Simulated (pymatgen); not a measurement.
# Which cubic lattice, and how large?

The plot shows the powder lines of a cubic crystal, for X-rays of 0.4138 Å. The first seven lines stand at 2θ = 4.83°, 7.89°, 9.26°, 9.67°, 11.17°, 12.18° and 13.69°. What is the lattice, and how long is the edge of its cell?

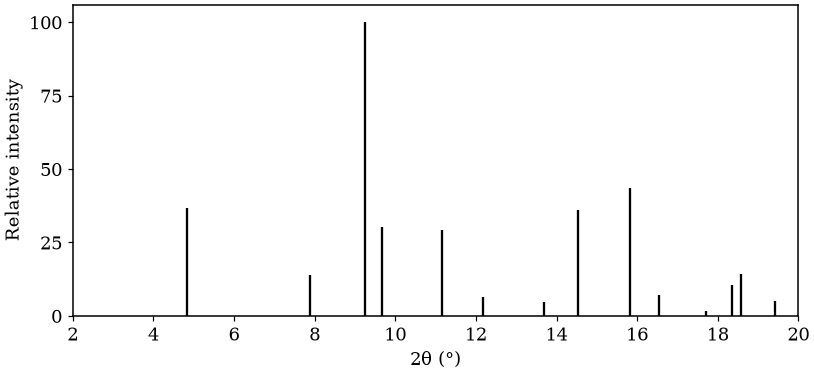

## Working

For a cubic cell sin² θ = λ²(h² + k² + l²)/(4a²), so the values of sin² θ stand to each other as sums of three squares. Divided by the first they become whole only when multiplied by 3:

| 2θ (°) | sin² θ | ratio to the first | × 3 | hkl | a (Å) |
| --- | --- | --- | --- | --- | --- |
| 4.83 | 0.00178 | 1.000 | 3 | 111 | 8.505 |
| 7.89 | 0.00473 | 2.666 | 8 | 220 | 8.506 |
| 9.26 | 0.00652 | 3.670 | 11 | 311 | 8.501 |
| 9.67 | 0.00710 | 4.001 | 12 | 222 | 8.503 |
| 11.17 | 0.00947 | 5.334 | 16 | 400 | 8.504 |
| 12.18 | 0.01126 | 6.339 | 19 | 331 | 8.501 |
| 13.69 | 0.01420 | 8.000 | 24 | 422 | 8.505 |

The sums 3, 8, 11, 12, 16, 19, 24 belong to indices that are all even or all odd ((111), (220), (311), (222), (400), (331), (422)), which marks a face-centred lattice. Each line then gives a = λ√(h² + k² + l²)/(2 sin θ); the mean is 8.503 Å. The lines were computed for CoRh₂O₄ (space group Fd3̄m) with a = 8.504 Å. Lines under 0.5 % of the strongest are left out.

The run (pymatgen, X-ray powder pattern, CoRh2O4) took 1.6 s on 1 thread of Arm Neoverse V2, shared host.
